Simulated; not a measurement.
# CaHfF6: what a guessed cell relaxes into, part 2 of 2

Aim: relax a trial structure of CaHfF6 and see where it ends.

DFT PBE, scalar-relativistic, plane waves, PAW. The steps go on from the part before.

### Step 4. Relaxation on the finer mesh

The end of the coarse run is made exact in the group found at a tolerance of 0.06 Å and reduced to its primitive cell.

Input file input.yaml:

```yaml
crystal:
  lattice:
    - [4.3309753505, 0.0, 0.0]
    - [0.0, 4.3309753505, 0.0]
    - [0.0, 0.0, 4.3309753505]
  atoms:
    - { symbol: Ca, position: [0.0, 0.0, 0.0] }
    - { symbol: Hf, position: [0.5, 0.5, 0.5] }
    - { symbol: F, position: [0.0, 0.5, 0.7439251909] }
    - { symbol: F, position: [0.5, 0.2560748091, 0.0] }
    - { symbol: F, position: [0.7439251909, 0.0, 0.5] }
    - { symbol: F, position: [0.0, 0.5, 0.2560748091] }
    - { symbol: F, position: [0.5, 0.7439251909, 0.0] }
    - { symbol: F, position: [0.2560748091, 0.0, 0.5] }
basis:
  ecutwfc: 420
kpoints:
  mp_grid: { grid: [6, 6, 6] }
hamiltonian:
  xc: pbe
scf:
  occupations: { method: gaussian, width: 0.02 }
output:
  forces: true
  stress: true
  eigenvalues: true
  write_density: true
  write_potential: true
  elf: true
  volumetric_format: npy
relax:
  adjacent_minimum: "off"
  f_tol: 0.01
  max_steps: 80
  cell: { stress_tol: 0.05 }
```

On the command line:

```console
dft run input.yaml --threads 1 --pin off --max-ram 2048MiB --backend cpu --events-out ev --progress --plain --runs-dir out
```

The log of the run (excerpt; [...] marks lines left out):

```text
Warning: RAYON_NUM_THREADS=1 ignored (pool sized by the plan → 1); use --threads N
[...]
Pseudopotentials: kind: paw
Pseudopotential: Ca, paw, valence charge 10, recommended cutoff 420 eV (normal), Ca.paw
Pseudopotential: Hf, paw, valence charge 26, recommended cutoff 420 eV (normal), Hf.paw
Pseudopotential: F, paw, valence charge 7, recommended cutoff 420 eV (normal), F.paw
Functional definition: PBE
[...]
Crystal: 8 atoms, lattice volume = 81.238 Å³
Basis set: ecut = 420 eV, 1575 PW (Γ), exchange–correlation on 60×60×60 points (8 copies of the dense FFT grid, shifted against one another)
Bands: 47, of which v1, the nominal top of the filled ones, is band 39 counted from 1 (38 counted from 0)
Symmetry: 24 space group operations
Space group: Pm-3 (ITA 200), of the structure as read, at distance tolerance 4.3e-5 Å
k-points: 24 of 216
[...]
--- Stress (GPa, compression-positive) ---
        0.033501      -0.000000       0.000000
       -0.000000       0.033501       0.000000
        0.000000       0.000000       0.033501
  P = ⅓ Tr σ = 0.0335 GPa (0.335 kbar)
--- Band table (eV; the first three rows and the last of 24) ---
[...]
--- Relaxed structure (1 steps of the walk, 1 accepted, 1 SCFs on fresh bases) ---
  F+E_penalty+E_count = -22397.84541299 eV   max|allowed force component| = 5.635e-3 eV/Å   (the final SCF, on the basis selected at the relaxed cell)
  cell:  # Å, volume = 81.2376 Å³
    - [4.3309753505, 0.0, 0.0]
    - [0.0, 4.3309753505, 0.0]
    - [0.0, 0.0, 4.3309753505]
  atoms:
    - { symbol: Ca, position: [0.0, 0.0, 0.0] }
    - { symbol: Hf, position: [0.5, 0.5, 0.5] }
    - { symbol: F, position: [0.0, 0.5, 0.7439251909] }
    - { symbol: F, position: [0.5, 0.2560748091, 0.0] }
    - { symbol: F, position: [0.7439251909, 0.0, 0.5] }
    - { symbol: F, position: [0.0, 0.5, 0.2560748091] }
    - { symbol: F, position: [0.5, 0.7439251909, 0.0] }
    - { symbol: F, position: [0.2560748091, 0.0, 0.5] }
```

Run time: 15 s. Hardware: 1 thread of Arm Neoverse V1, shared host; peak memory 0.39 GiB.

The steps of the relaxation:

```csv
step,E - E(step 1) (eV/cell),largest force component (eV/Å),pressure (GPa),volume (Å³)
1,0.0000,0.0056,0.03,81.24
2,0.0000,0.0056,0.03,81.24
```

Step 1 is the start. Step 2 repeats the geometry before it on a plane-wave basis chosen anew for that cell, so its energy need not be comparable with the rows above.

|  | before | after | change |
| --- | --- | --- | --- |
| a (Å) | 4.331 | 4.331 | 0.0 % |
| b (Å) | 4.331 | 4.331 | 0.0 % |
| c (Å) | 4.331 | 4.331 | 0.0 % |
| volume (Å³/atom) | 10.15 | 10.15 | 0.0 % |
| shortest distance (Å) | 2.113 | 2.113 | 0.0 % |
| space group (0.01 Å) | Pm-3 | Pm-3 | same |

Forces and stress were held to the start's 24 operations: a distortion of lower symmetry was not tested.

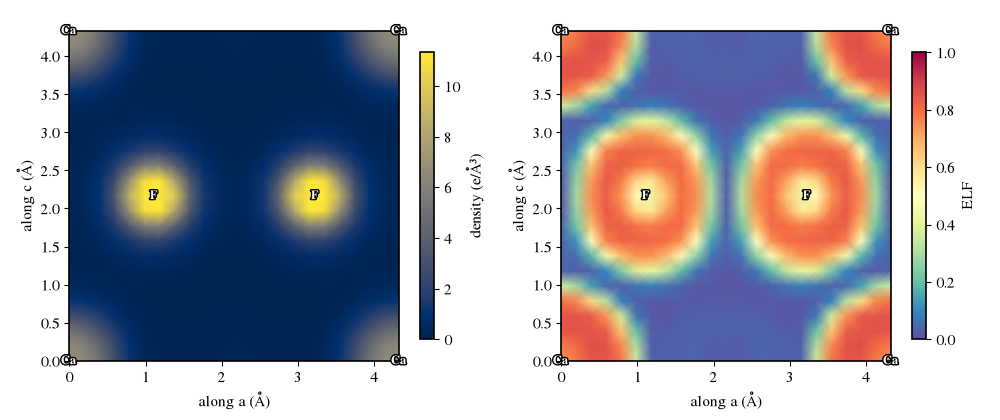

Density (left) and ELF (right) in a lattice plane of the grid's cell (edges 4.33 and 4.33 Å, at 0.000 of the third edge), which holds Ca and F. Only atoms in the plane are labelled; the density scale stops at 11.34 e/Å³. Both are smooth fields of the valence electrons: close to the nuclei they are not physical.

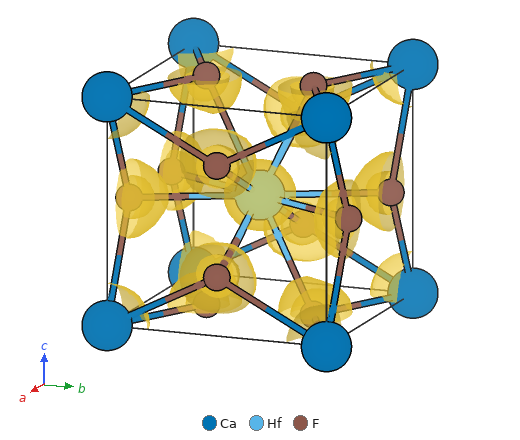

Surface of ELF = 0.78, drawn in one cell.

Outside the cores ELF peaks at 0.84 in the shell around F, 0.6 Å from F.

### Step 5. Results

The summary covers parts 1 to 2. Changes of volume or cell count from the first structure of part 1.

```
                                                              quantity                                                                      value
                                symmetry at the end (tolerance 0.02 Å)                                                 space group Pm-3 (No. 200)
                                                     conventional cell  a = 4.331 Å, b = 4.331 Å, c = 4.331 Å, α = 90.00°, β = 90.00°, γ = 90.00°
                                                                volume                                                              10.15 Å³/atom
energy over the elements (uncorrected; H, N, O, F and Cl as molecules)                                                              -3.26 eV/atom
                                                       gap on the mesh                                                                    3.29 eV
```

In words: The space group Pm-3 (No. 200) is kept, and the volume per atom shrinks by 25.0 % from the first guess. A negative formation energy is needed for stability but isn't enough; other structures and compounds were not set against it here. No finished test with a distortion of lower symmetry is shown, so the end may be a saddle point. These runs have no spin-orbit coupling; with Hf it would split and shift bands.
